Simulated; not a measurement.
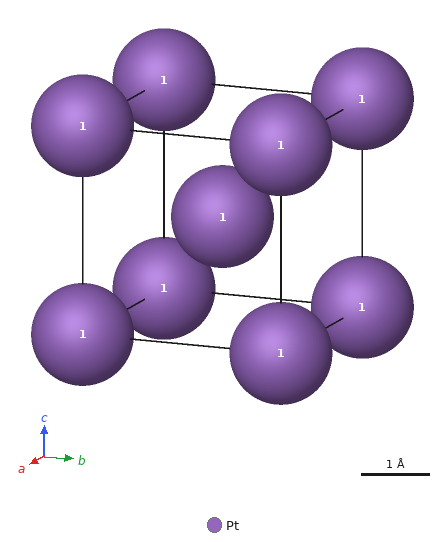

*The input geometry (spheres-only view of the cell 2 times as large as that of the calculation, set on its symmetry axes, seen slightly off an axis; atoms are numbered from 1 in the order of the input).*

## Pt: single-point calculation

- system: Pt (Im-3m, 1 atom in the cell)
- method: DFT PBE, scalar-relativistic, plane waves, PAW, PAW set soft_1, no spin polarisation

The structure derives from a Materials Project entry. Figures and captions count atoms from 1; the log counts them from 0 in places.

### The program's output
```
Engine: dft, aarch64-unknown-linux-gnu
Pseudopotentials: kind: paw
Pseudopotential: Pt, paw, valence charge 18, recommended cutoff 420 eV (normal), [file]
Functional definition: PBE
  parameter kappa = 0.804
  parameter beta = 0.06672455060314922
  exchange = pbe_x(kappa = kappa, mu = beta*pi^2/3)
  correlation = pbe_c(beta = beta)
Crystal: 1 atoms, lattice volume = 15.819 Å³
Basis set: ecut = 420 eV, 321 PW (Γ), exchange–correlation on 40×40×40 points (8 copies of the dense FFT grid, shifted against one another)
Bands: 13, of which v1, the nominal top of the filled ones, is band 9 counted from 1 (8 counted from 0)
Symmetry: 48 space group operations
Space group: Im-3m (ITA 229), of the structure as read, at distance tolerance 2.5e-5 Å
k-points: 328 of 10648
Non-local potential: Pt, projectors of the file, l = 0: 3, l = 1: 2, l = 2: 2, l = 3: 1
PAW form: soft (Blöchl's): semilocal exchange-correlation on the pseudo side does not see the compensation charge
PAW one-centre angular grid: Pt, 590 points (default); XC on 64 Gauss nodes
Initial density: superposition of atomic densities (chi_scale 0.1, normalization cell)
Initial wavefunctions: pseudopotential atomic-orbital guess
Functional: x = pbe(κ = 0.804, μ = 0.2195149727645171), c = pbe(β = 0.06672455060314922)
SCF iter   1: F=—  HF=-12524.939708 eV  |F-HF|=—  |Δ(HF+E_count)|=         —  Δρ=8.54e-2  dr2=1.03e0  ethr=3.10e-3  ⟨swp⟩=5.0  Hψ=21287  notcnv=0
preconditioner: auto → none  [metal: Δε(μ)=0.005 eV  Ē_g=13.354 eV  σ=0.150 eV  W_gap=0.02  n_scr=0 (ndim 8)  ℏωp=29.5 eV  f_vac=0.000  D(μ)=1.14/eV (n_scr^D=12)]
SCF iter   2: F=—  HF=-12524.631854 eV  |F-HF|=—  |Δ(HF+E_count)|=   3.08e-1  Δρ=2.69e-2  dr2=4.53e-2  ethr=3.10e-3  ⟨swp⟩=2.5  Hψ=10088  notcnv=0  defer=15
SCF iter   3: F=—  HF=-12524.616992 eV  |F-HF|=—  |Δ(HF+E_count)|=   1.49e-2  Δρ=1.21e-2  dr2=6.43e-3  ethr=2.52e-4  ⟨swp⟩=2.5  Hψ=7673  notcnv=0  defer=15
SCF iter   4: F=—  HF=-12524.615655 eV  |F-HF|=—  |Δ(HF+E_count)|=   1.34e-3  Δρ=1.59e-3  dr2=9.12e-5  ethr=3.57e-5  ⟨swp⟩=1.0  Hψ=4255  notcnv=0  defer=15
SCF iter   5: F=—  HF=-12524.615667 eV  |F-HF|=—  |Δ(HF+E_count)|=   1.23e-5  Δρ=1.19e-4  dr2=1.40e-6  ethr=5.06e-7  ⟨swp⟩=2.9  Hψ=7819  notcnv=0  defer=15
SCF iter   6: F=-12524.615667 eV  HF=-12524.615667 eV  |F-HF|=8.60e-10  |Δ(HF+E_count)|=   1.17e-7  Δρ=6.91e-6  dr2=2.19e-9  ethr=5.56e-10  ⟨swp⟩=8.7  Hψ=27632  notcnv=0
SCF 1 converged in 6 iterations: F = -12524.615667 eV  dr2 = 2.19e-9
  greatest PAW one-centre occupation: 1.000 electrons in one spin orbital (limit 2), on the Pt atom at site 0 (counted from 0), in its partial waves of l = 0
SCF converged after 6 iterations
Free energy (F): -12524.615667 eV
Harris-Foulkes:  -12524.615667 eV  (|F-HF|=8.60e-10)
Internal energy: -12524.602557 eV  (E = F + TS)
E sigma→0 (E₀):  -12524.609112 eV
Entropy (-TS):   -0.013110 eV (-13.110 meV/atom)
Fermi energy:    21.737633 eV
--- Per-component energies (eV) ---
  E_band       = -149.787393
  E_kinetic    = 596.543613
  E_local      = -1488.259765  (includes V_loc(G=0)·N_el)
  E_nonlocal   = 203.877123
  E_hartree    = 563.247115
  E_xc         = -232.037207
  E_vxc        = -270.980184  (∫ρ·V_xc dr)
  E_paw        = -9483.832099  (= ΣΔE_a)
  E_vpaw       = -317.463452  (= ΣTr[D̂ρ^β])
  E_aug_tail   = 0.001092  (compensation charges beyond the density's cutoff)
  E_ewald      = -2684.142428
  E_smearing   = -0.013110  (= −TS)
  E_closure    = 0.000000  (closes the sum)
  Σ components = -12524.615667   (vs F -12524.615667, Δ=0.00e0)
--- Forces (eV/Å), atoms counted from 1 ---
  atom   1  Pt    -0.00000000    -0.00000000    -0.00000000
  max |Σ_I F_I| component: 4.62e-32 eV/Å
--- Stress (GPa, compression-positive) ---
        0.209014      -0.000000      -0.000000
       -0.000000       0.209014       0.000000
        0.000000      -0.000000       0.209014
  P = ⅓ Tr σ = 0.2090 GPa (2.090 kbar)
--- Band table (eV; the first three rows and the last of 328) ---
  k-point 0: bands = ["-76.3921", "-30.3420", "-30.3420", "-30.3420", "12.2545", "18.2758", "18.2758", "18.2758", "20.7585", "20.7585", "38.8341", "38.8341", "38.8341"]
  k-point 1: bands = ["-76.3915", "-30.3505", "-30.3450", "-30.3420", "12.3392", "18.2426", "18.2763", "18.3434", "20.7145", "20.7608", "38.8753", "38.9044", "38.9562"]
  k-point 2: bands = ["-76.3898", "-30.3751", "-30.3536", "-30.3418", "12.5888", "18.1470", "18.2740", "18.5441", "20.6003", "20.7682", "38.9621", "39.0469", "39.3165"]
  k-point 327: bands = ["-76.3395", "-30.6472", "-30.6472", "-30.6472", "15.6818", "15.6818", "22.2841", "22.2841", "22.2841", "29.4281", "29.4281", "29.4281", "34.5138"]
```

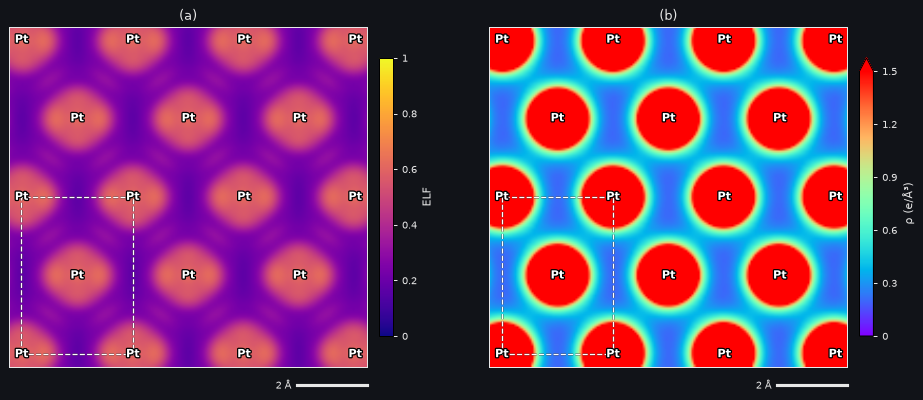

*(a) ELF; (b) valence pseudo-density on the (101̄) plane of the conventional cell.*

The section cuts through Pt sites. Pt–Pt (2.74 Å): ρ at the midpoint is about 0.4 e/Å³; the ELF is about 0.30 at the midpoint; no shared electron pair. Away from the nuclei the density in this plane falls to 0.2 e/Å³ at its lowest. The strong features right at Pt lie inside the PAW spheres (semicore, d or f shells) and say nothing about bonding. Core electrons are frozen (PAW), so the fields are smoothed inside the atomic spheres.

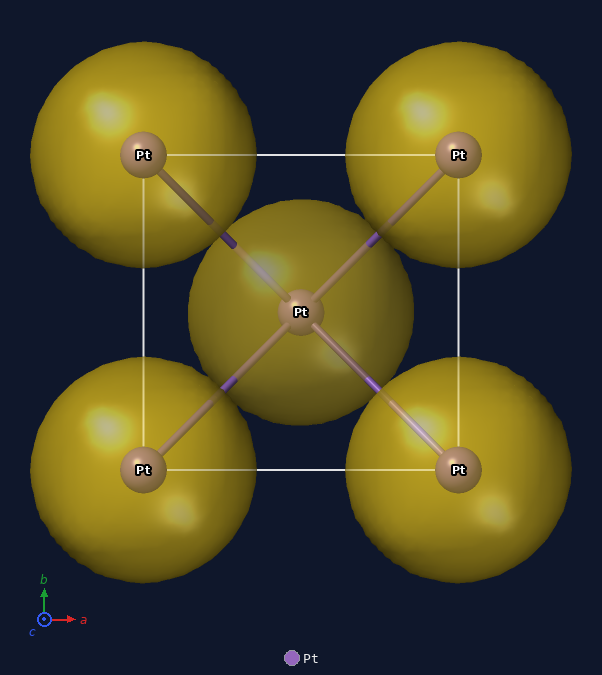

*Isosurface of the valence electron density at 0.5 e/Å³ (yellow), seen along the c axis. Sticks mark near contacts. The outline is the cell set on symmetry axes.*

At this value the density breaks into separate islands; it holds about 85 % of the electrons treated as valence (semicore included). It is pinched off along the Pt–Pt (2.74 Å) contacts. On the grid the lowest density along these lines, outside the cores, is 0.4 e/Å³ (Pt–Pt, 2.74 Å).

The run was set up as follows.

### Input file
```yaml
crystal:
  lattice:
    - [-1.5813979712, 1.5813979712, 1.5813979712]
    - [1.5813979712, -1.5813979712, 1.5813979712]
    - [1.5813979712, 1.5813979712, -1.5813979712]
  atoms:
    - { symbol: Pt, position: [0.0, 0.0, 0.0] }
basis:
  ecutwfc: 420
kpoints:
  mp_grid: { grid: [22, 22, 22] }
hamiltonian:
  xc: pbe
  pseudopotentials: { kind: paw, paw: { folder: soft_1 } }
scf:
  occupations: { method: gaussian, width: 0.15 }
output:
  forces: true
  stress: true
  eigenvalues: true
  write_density: true
  write_potential: true
  elf: true
  volumetric_format: npy
```

Command:
```bash
dft run input.yaml --threads 1 --pin off --max-ram 2048MiB --backend cpu --events-out ev --progress --plain --runs-dir out
```

### Key numbers

```csv
quantity,value
outcome,converged
space group (tolerance 0.01 Å),Im-3m (229)
electrons treated,18
free energy,−12524.6157 eV
Fermi energy,21.738 eV
gap on the k-point mesh,none (metallic)
pressure,0.21 GPa
largest force (length of the vector),under 0.001 eV/Å
hardware,"1 thread of Arm Neoverse N1, 98 GiB of memory available, shared host"
wall time,7.9 s
peak memory,0.33 GiB
```

### Notes

Spin–orbit coupling is left out, which matters for Pt.
